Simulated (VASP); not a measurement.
**Quasiparticle energies of InP in VASP**

Aim: the quasiparticle gap of InP, and what it costs to get it. The cell is of the zinc-blende type, one of the forms listed for this formula. The start is a cell from a database of measured crystal structures.

Method: PBE; plane waves and PAW (In_d_GW, P_GW), in the first sound run; inputs show where later runs differ, in VASP 6.6.1.

### Step 1. Set-up

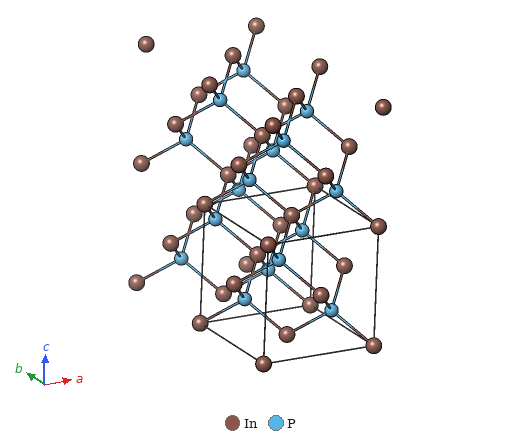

The starting structure, seen slightly off an axis (indium brown, phosphorus blue). 1×2×2 cells are drawn. This picture shows the conventional cell, with its axes. Bonds to atoms that aren't drawn are left out. Some periodic images of atoms are drawn too.

As a file:

```xyz
2
Lattice="0.0000 2.9343 2.9343 2.9343 0.0000 2.9343 2.9343 2.9343 0.0000" Properties=species:S:1:pos:R:3 pbc="T T T"
In    0.0000    0.0000    0.0000
P     1.4672    1.4672    1.4672
```

### Step 2. Ground state

The orbitals come from a self-consistent PBE run with a tight EDIFF and a narrow smearing. KPOINTS_OPT adds the bands along a path, which shows whether the mesh holds the band edges.

Input file INCAR:

```
SYSTEM = InP
PREC = Accurate
ENCUT = 330
EDIFF = 1E-08
NELM = 100
ISMEAR = 0
SIGMA = 0.01
LREAL = .FALSE.
ALGO = Normal
GGA = PE
NBANDS = 15
LORBIT = 11
LWAVE = .TRUE.
LCHARG = .FALSE.
KPAR = 8
```

Input file POSCAR:

```
InP
1.0
    0.0000000000      2.9343500000      2.9343500000
    2.9343500000      0.0000000000      2.9343500000
    2.9343500000      2.9343500000      0.0000000000
In P
1 1
Direct
    0.0000000000      0.0000000000      0.0000000000
    0.2500000000      0.2500000000      0.2500000000
```

Input file KPOINTS:

```
Automatic mesh
0
Gamma
6 6 6
0 0 0
```

Input file KPOINTS_OPT:

```
Line mode
12
Line-mode
Reciprocal
  0.00000000   0.00000000   0.00000000 GAMMA
  0.50000000   0.00000000   0.50000000 X

  0.50000000   0.00000000   0.50000000 X
  0.50000000   0.25000000   0.75000000 W

  0.50000000   0.25000000   0.75000000 W
  0.37500000   0.37500000   0.75000000 K

  0.37500000   0.37500000   0.75000000 K
  0.00000000   0.00000000   0.00000000 GAMMA

  0.00000000   0.00000000   0.00000000 GAMMA
  0.50000000   0.50000000   0.50000000 L

  0.50000000   0.50000000   0.50000000 L
  0.62500000   0.25000000   0.62500000 U

  0.62500000   0.25000000   0.62500000 U
  0.50000000   0.25000000   0.75000000 W

  0.50000000   0.25000000   0.75000000 W
  0.50000000   0.50000000   0.50000000 L

  0.50000000   0.50000000   0.50000000 L
  0.37500000   0.37500000   0.75000000 K

  0.62500000   0.25000000   0.62500000 U
  0.50000000   0.00000000   0.50000000 X
```

PAW data sets: In_d_GW and P_GW (PBE family, release 64).

The run is started by

```sh
$ mpirun -np 8 vasp_std
```

What it wrote:

```text
[banner, memory and clock lines left out]
running    8 mpi-ranks, on    1 nodes
 distrk:  each k-point on    1 cores,    8 groups
 distr:  one band on    1 cores,    1 groups

 POSCAR found type information on POSCAR InP
 POSCAR found :  2 types and       2 ions
|                                                                             |
|           W    W    AA    RRRRR   N    N  II  N    N   GGGG   !!!           |
|           W    W   A  A   R    R  NN   N  II  NN   N  G    G  !!!           |
|           W    W  A    A  R    R  N N  N  II  N N  N  G       !!!           |
|           W WW W  AAAAAA  RRRRR   N  N N  II  N  N N  G  GGG   !            |
|           WW  WW  A    A  R   R   N   NN  II  N   NN  G    G                |
|           W    W  A    A  R    R  N    N  II  N    N   GGGG   !!!           |
|                                                                             |
|     For optimal performance we recommend to set                             |
|       NCORE = 2 up to number-of-cores-per-socket                            |
|     NCORE specifies how many cores store one orbital (NPAR=cpu/NCORE).      |
|     This setting can greatly improve the performance of VASP for DFT.       |
|     The default, NCORE=1 might be grossly inefficient on modern             |
|     multi-core architectures or massively parallel machines. Do your        |
|     Unfortunately you need to use the default for GW and RPA                |
|     calculations (for HF NCORE is supported but not extensively tested      |
|     yet).                                                                   |
|                                                                             |

 LDA part: xc-table for (Slater+PW92), standard interpolation
 POSCAR, INCAR and KPOINTS ok, starting setup
 FFT: planning ... GRIDC
 FFT: planning ... GRID_SOFT
 FFT: planning ... GRID
 WAVECAR not read
 entering main loop
       N       E                     dE             d eps       ncg     rms          rms(c)
DAV:   1     0.118066353128E+03    0.11807E+03   -0.62287E+03   565   0.228E+03
DAV:   2     0.413965148830E+01   -0.11393E+03   -0.10556E+03   814   0.513E+02
DAV:   3    -0.836308470698E+01   -0.12503E+02   -0.12443E+02   821   0.147E+02
DAV:   4    -0.875588011928E+01   -0.39280E+00   -0.39255E+00   733   0.238E+01
DAV:   5    -0.877785847370E+01   -0.21978E-01   -0.21976E-01   774   0.633E+00    0.593E+00
DAV:   6    -0.837343594356E+01    0.40442E+00   -0.65596E-01   882   0.353E+01    0.328E+00
DAV:   7    -0.834370452642E+01    0.29731E-01   -0.18657E-01   856   0.581E+00    0.139E+00
DAV:   8    -0.834484391479E+01   -0.11394E-02   -0.14507E-02   721   0.486E+00    0.146E-01
DAV:   9    -0.834509609493E+01   -0.25218E-03   -0.18409E-03   841   0.216E+00    0.531E-02
DAV:  10    -0.834522257727E+01   -0.12648E-03   -0.16711E-04   828   0.189E-01    0.169E-02
DAV:  11    -0.834527311886E+01   -0.50542E-04   -0.73906E-05   663   0.136E-01    0.126E-02
DAV:  12    -0.834527311477E+01    0.40905E-08   -0.49908E-06   907   0.388E-02    0.425E-03
DAV:  13    -0.834527338506E+01   -0.27030E-06   -0.36345E-07   686   0.118E-02    0.176E-03
DAV:  14    -0.834527348029E+01   -0.95227E-07   -0.17868E-07   714   0.474E-03    0.581E-04
DAV:  15    -0.834527348388E+01   -0.35884E-08   -0.49257E-09   534   0.152E-03
   1 F= -.83452735E+01 E0= -.83452735E+01  d E =-.615235E-13
 Start KPOINTS_OPT (optional k-point list driver)
k-point batch [1-16\120]
       N       E                     dE             ncg
DAV:   1     0.187768867999E+03   -0.49675E+04      624
DAV:   2    -0.153365111327E+04   -0.17214E+04      880
DAV:   3    -0.167883300904E+04   -0.14518E+03      770
DAV:   4    -0.168467293991E+04   -0.58399E+01      782
DAV:   5    -0.168500154159E+04   -0.32860E+00      858
DAV:   6    -0.168501742957E+04   -0.15888E-01      798
DAV:   7    -0.168501818279E+04   -0.75322E-03      828
DAV:   8    -0.168501821692E+04   -0.34133E-04      768
DAV:   9    -0.168501821882E+04   -0.18947E-05      821
DAV:  10    -0.168501821892E+04   -0.10372E-06      737
DAV:  11    -0.168501821893E+04   -0.85493E-08      587
[...]
k-point batch [113-120\120]
       N       E                     dE             ncg
DAV:   1     0.405292886526E+04   -0.40436E+04      289
DAV:   2     0.316441871885E+04   -0.88851E+03      456
DAV:   3     0.310282627318E+04   -0.61592E+02      395
DAV:   4     0.310058531128E+04   -0.22410E+01      441
DAV:   5     0.310050427305E+04   -0.81038E-01      371
DAV:   6     0.310050071433E+04   -0.35587E-02      442
DAV:   7     0.310050054426E+04   -0.17007E-03      379
DAV:   8     0.310050053241E+04   -0.11844E-04      449
DAV:   9     0.310050053167E+04   -0.74384E-06      365
DAV:  10     0.310050053163E+04   -0.40952E-07      418
DAV:  11     0.310050053163E+04   -0.25379E-08      268
 writing wavefunctions
```

Wall time 6 s (8 MPI ranks of Intel Xeon 6975P-C (Granite Rapids), shared host); peak memory 1.4 GiB; 44 s of CPU time.

Lines that name or quote the potential files are left out of all logs, and their timing lines are given in words.

Parts of OUTCAR (step 2):

```text
ion  position               nearest neighbor table
   1  0.000  0.000  0.000-   2 2.54   2 2.54   2 2.54   2 2.54
   2  0.250  0.250  0.250-   1 2.54   1 2.54   1 2.54   1 2.54

  LATTYP: Found a face centered cubic cell.
 ALAT       =     5.8687000000

 Subroutine GETGRP returns: Found 24 space group operations
 (whereof 24 operations were pure point group operations)

The static configuration has the point symmetry T_d .

 Found     16 irreducible k-points:

   k-points           NKPTS =     16   k-points in BZ     NKDIM =     16   number of bands    NBANDS=     15

   dimension x,y,z NGX =    28 NGY =   28 NGZ =   28
   dimension x,y,z NGXF=    56 NGYF=   56 NGZF=   56

   ENCUT  =  330.0 eV  24.25 Ry    4.92 a.u.   6.15  6.15  6.15*2*pi/ulx,y,z

   NELECT =      18.0000    total number of electrons

 k-points in reciprocal lattice and weights: Automatic mesh
   0.00000000  0.00000000  0.00000000       0.005
   0.16666667  0.00000000  0.00000000       0.037
   0.33333333  0.00000000  0.00000000       0.037
   0.50000000  0.00000000  0.00000000       0.019
   0.16666667  0.16666667  0.00000000       0.028
   0.33333333  0.16666667  0.00000000       0.111
   0.50000000  0.16666667  0.00000000       0.111
  -0.33333333  0.16666667  0.00000000       0.111
  -0.16666667  0.16666667  0.00000000       0.056
[...]
-0.33333333  0.33333333  0.16666667       0.111
  -0.33333333  0.50000000  0.16666667       0.056

 average (electrostatic) potential at core
       1 -74.3026       2 -75.1599

 E-fermi :   3.9296

 k-point     1 :       0.0000    0.0000    0.0000
  band No.  band energies     occupation
    ...
      5     -10.1462      2.00000
      6      -7.6119      2.00000
      7       3.8839      2.00000
      8       3.8839      2.00000
      9       3.8839      2.00000
     10       4.5643      0.00000
     11       7.9666      0.00000
     12       7.9666      0.00000
     13       7.9666      0.00000
     14      12.4400      0.00000
    ...

 k-point     2 :       0.1667    0.0000    0.0000
  band No.  band energies     occupation
    ...
      5     -10.1452      2.00000
      6      -7.3004      2.00000
      7       1.7007      2.00000
      8       3.5810      2.00000
      9       3.5810      2.00000
     10       5.6643      0.00000
     11       8.3666      0.00000
     12       8.4036      0.00000
     13       8.4036      0.00000
     14      12.4811      0.00000
    ...

 k-point     3 :       0.3333    0.0000    0.0000
  band No.  band energies     occupation
    ...
      5     -10.1388      2.00000
      6      -6.4971      2.00000
      7      -0.6718      2.00000
      8       3.1111      2.00000
      9       3.1111      2.00000
     10       5.5217      0.00000
     11       8.7443      0.00000
     12       8.7443      0.00000
     13      10.1392      0.00000
     14      12.7685      0.00000
    ...

  Total        0.7277936      0.7277936      0.7277936      0.0000000      0.0000000      0.0000000
  in kB       23.0756050     23.0756050     23.0756050      0.0000000      0.0000000      0.0000000
  external PRESSURE =      23.0756050 kB  Pullay stress =       0.0000000 kB

  energy-cutoff  :      330.00
  volume of cell :       50.53
      direct lattice vectors                 reciprocal lattice vectors
     0.000000000  2.934350000  2.934350000    -0.170395488  0.170395488  0.170395488
     2.934350000  0.000000000  2.934350000     0.170395488 -0.170395488  0.170395488
     2.934350000  2.934350000  0.000000000     0.170395488  0.170395488 -0.170395488

 POSITION                                       TOTAL-FORCE (eV/Angst)
 -----------------------------------------------------------------------------------
      0.00000      0.00000      0.00000        -0.000000     -0.000000     -0.000000
      1.46717      1.46717      1.46717         0.000000      0.000000      0.000000
 -----------------------------------------------------------------------------------
    total drift:                               -0.000000     -0.000000     -0.000000

  FREE ENERGIE OF THE ION-ELECTRON SYSTEM (eV)
  ---------------------------------------------------
  free  energy   TOTEN  =        -8.3452734839 eV

  energy  without entropy=       -8.3452734839  energy(sigma->0) =       -8.34527348

 total charge
# of ion       s       p       d       f       tot
--------------------------------------------------
    1        0.783   0.703  10.029   0.020  11.535
    2        1.133   1.697   0.032   0.000   2.863
--------------------------------------------------
tot          1.917   2.400  10.061   0.020  14.397

[... 3 further parts left out ...]
```

Numbers from this step:

```yaml
free_energy_toten: -8.345 eV
fermi_energy: 3.930 eV
pressure: 2.308 GPa
least_gap_on_mesh_and_path: 0.6804 eV
least_direct_gap_on_mesh_and_path: 0.6804 eV
```

The highest empty bands on the path are converged less tightly, to about 0.1 eV. Electronic bands along the path, in eV, zero at the valence-band top; v1 is the highest filled band, c1 the lowest empty one:

| point | v3 | v2 | v1 | c1 | c2 | c3 | c4 |
| --- | --- | --- | --- | --- | --- | --- | --- |
| Γ | 0.00 | 0.00 | 0.00 | 0.68 | 4.08 | 4.08 | 4.08 |
| X | -5.74 | -2.31 | -2.31 | 1.77 | 2.26 | 9.18 | 9.55 |
| W | -5.59 | -2.94 | -2.90 | 4.29 | 4.36 | 5.55 | 6.20 |
| K | -5.60 | -3.29 | -1.93 | 2.36 | 4.38 | 7.49 | 7.52 |
| Γ | 0.00 | 0.00 | 0.00 | 0.68 | 4.08 | 4.08 | 4.08 |
| L | -5.72 | -0.97 | -0.97 | 1.48 | 4.80 | 4.80 | 7.10 |
| U | -5.60 | -3.29 | -1.93 | 2.36 | 4.38 | 7.49 | 7.52 |
| W | -5.59 | -2.94 | -2.90 | 4.29 | 4.36 | 5.55 | 6.20 |
| L | -5.72 | -0.97 | -0.97 | 1.48 | 4.80 | 4.80 | 7.10 |
| K | -5.60 | -3.29 | -1.93 | 2.36 | 4.38 | 7.49 | 7.52 |
| jump to U | -5.60 | -3.29 | -1.93 | 2.36 | 4.38 | 7.49 | 7.52 |
| X | -5.74 | -2.31 | -2.31 | 1.77 | 2.26 | 9.18 | 9.55 |

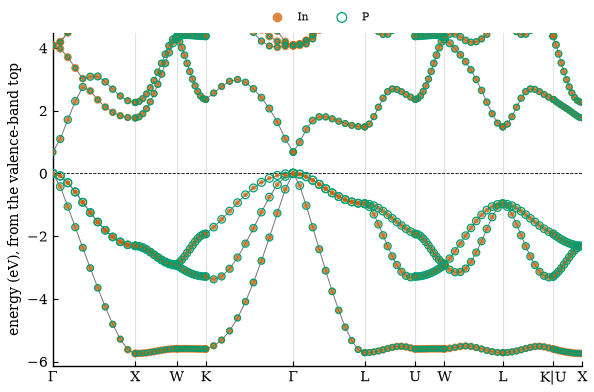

Electronic bands along the path; dots are coloured as in the legend, and their area grows with the weight.

The cell has a gap of 0.680 eV on mesh and path and a pressure of +2.3 GPa, which holds the misfit of the given cell and coordinates with this functional, and any error of cutoff, mesh and data sets. Spin-orbit coupling is left out, which can shift or reorder these edges.

### Step 3. Empty bands

The next step needs empty bands that the ground-state run didn't converge, so the Hamiltonian is diagonalised exactly for NBANDS bands, in a single step. LOPTICS writes the k-derivatives of the orbitals (WAVEDER), which give the long-wavelength limit of the screening.

Input file INCAR:

```
SYSTEM = InP
PREC = Accurate
ENCUT = 330
ISMEAR = 0
SIGMA = 0.01
LREAL = .FALSE.
GGA = PE
NBANDS = 120
ALGO = Exact
NELM = 1
LWAVE = .TRUE.
LCHARG = .FALSE.
LOPTICS = .TRUE.
NEDOS = 1000
CSHIFT = 0.1
```

POSCAR is that of step 2.

KPOINTS is that of step 2.

The run is started by

```sh
$ mpirun -np 8 vasp_std
```

What it wrote:

```text
[banner, memory and clock lines left out]
running    8 mpi-ranks, on    1 nodes
 distrk:  each k-point on    8 cores,    1 groups
 distr:  one band on    1 cores,    8 groups

 POSCAR found type information on POSCAR InP
 POSCAR found :  2 types and       2 ions
 [... a notice as in an earlier step ...]

 LDA part: xc-table for (Slater+PW92), standard interpolation
 found WAVECAR, reading the header
  number of bands has changed, file:    15 present:   120
  trying to continue reading WAVECAR, but it might fail
 POSCAR, INCAR and KPOINTS ok, starting setup
 FFT: planning ... GRIDC
 FFT: planning ... GRID_SOFT
 FFT: planning ... GRID
 reading WAVECAR
 random initialization beyond band           15
 the WAVECAR file was read successfully
 initial charge from wavefunction
 entering main loop
       N       E                     dE             d eps       ncg     rms          rms(c)
DIA:   1    -0.834527349050E+01   -0.83453E+01    0.00000E+00     0   0.000E+00
   1 F= -.83452735E+01 E0= -.83452735E+01  d E =-.142673E-36
 writing wavefunctions
 optical routines
 imaginary and real dielectric function
 recalculating local potential from charge density
 direction            1
 direction            2
 direction            3
```

It took 3.2 s on 8 MPI ranks; peak memory 1.1 GiB; 21 s of CPU time.

From OUTCAR (step 3):

```text
The static configuration has the point symmetry T_d .

 Found     16 irreducible k-points:

   k-points           NKPTS =     16   k-points in BZ     NKDIM =     16   number of bands    NBANDS=    120

   NELECT =      18.0000    total number of electrons

 E-fermi :   3.9707

 k-point     1 :       0.0000    0.0000    0.0000
  band No.  band energies     occupation
    ...
      5     -10.1461      2.00000
      6      -7.6119      2.00000
      7       3.8838      2.00000
      8       3.8838      2.00000
      9       3.8838      2.00000
     10       4.5643      0.00000
     11       7.9666      0.00000
     12       7.9666      0.00000
     13       7.9666      0.00000
     14      12.4400      0.00000
    ...

 k-point     2 :       0.1667    0.0000    0.0000
  band No.  band energies     occupation
    ...
      5     -10.1451      2.00000
      6      -7.3004      2.00000
      7       1.7007      2.00000
      8       3.5810      2.00000
      9       3.5810      2.00000
     10       5.6643      0.00000
     11       8.3666      0.00000
     12       8.4036      0.00000
     13       8.4036      0.00000
     14      12.4810      0.00000
    ...

  Total        0.7270337      0.7270337      0.7270337      0.0000000      0.0000000     -0.0000000
  in kB       23.0515115     23.0515115     23.0515115      0.0000000      0.0000000     -0.0000000
  external PRESSURE =      23.0515115 kB  Pullay stress =       0.0000000 kB

 POSITION                                       TOTAL-FORCE (eV/Angst)
 -----------------------------------------------------------------------------------
      0.00000      0.00000      0.00000         0.000000      0.000000      0.000000
      1.46717      1.46717      1.46717        -0.000000     -0.000000     -0.000000
 -----------------------------------------------------------------------------------
    total drift:                               -0.000000     -0.000000     -0.000000

  FREE ENERGIE OF THE ION-ELECTRON SYSTEM (eV)
  ---------------------------------------------------
  free  energy   TOTEN  =        -8.3452734905 eV

  energy  without entropy=       -8.3452734905  energy(sigma->0) =       -8.34527349

 plasma frequency squared (from intraband transitions) (eV^2)
  --------------------------------------------------------------------------------------
       0.000       0.000       0.000
       0.000       0.000       0.000
       0.000       0.000       0.000

[... 7 parts as in an earlier step ...]

[... 5 further parts left out ...]
```

WAVECAR now holds 120 bands for 18 electrons. Its independent-particle dielectric tensor has xx, yy, zz = 21.9, 21.9, 21.9 on this mesh, which isn't tested for convergence in mesh or bands and lacks local fields.

(Continued in part 2 of 3.)

[Lines on the potential files, build, host, timing and source positions are cut from VASP's logs without a mark.]

[Logs are printed without paths, hosts, clocks, repeated set-up lines and the standing remarks that a program may print on its own settings, such as how far it seeks lower states.]

[Hosts, paths, dates, database ids (printed as entryN), source tags and the programs' standing remarks are cut or masked in the printed files.]

[Pressures printed for these runs are not shown converged in the cutoff: they can be off by several GPa and have the wrong sign.]

[In band tables of VASP the shares of atoms and orbitals are scaled to a sum of 1 inside the atoms' spheres.]
